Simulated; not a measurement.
# CuAs₂O₄: which moments are parallel?

Trippkeite (CuAs₂O₄) in the tetragonal space group P4₂/mbc. Collinear spins, PBEsol+U. Red arrows stand for moments up, blue ones for moments down; the arrows' direction in space is only a way to draw them. Other atoms are drawn small. Thin lines mark a cell that repeats in the calculation.

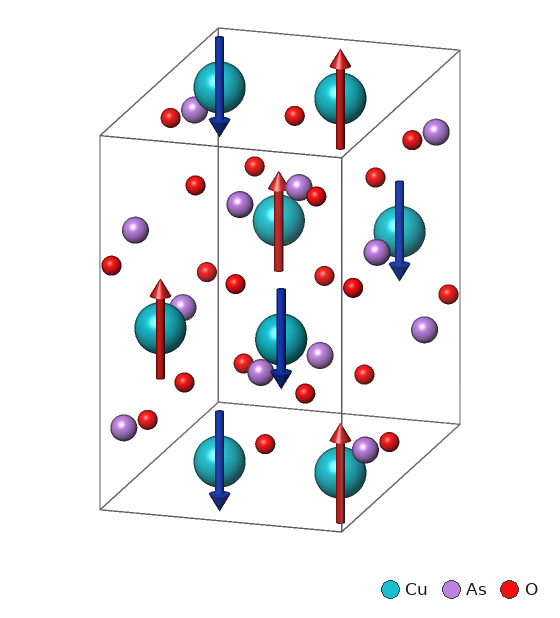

The Cu atoms carry 0.67 μB each, as the program attributes them to the atoms. Counted once each, as many moments point up as down, so the order is antiferromagnetic; the picture shows some atoms more than once. Seen from any one Cu atom, both Cu at 2.79 Å are antiparallel; both Cu at 5.57 Å are parallel; all four Cu at 6.08 Å are antiparallel. Whether this order is the lowest in energy takes runs of other orders to tell.

Run time: 3.4 s on 1 × NVIDIA GB200 with 32 threads of Arm Neoverse V2, shared host (SCF, PBEsol+U, spin-polarised, CuAs2O4, 28 atoms, k-mesh 4×4×6, cutoff 420 eV).
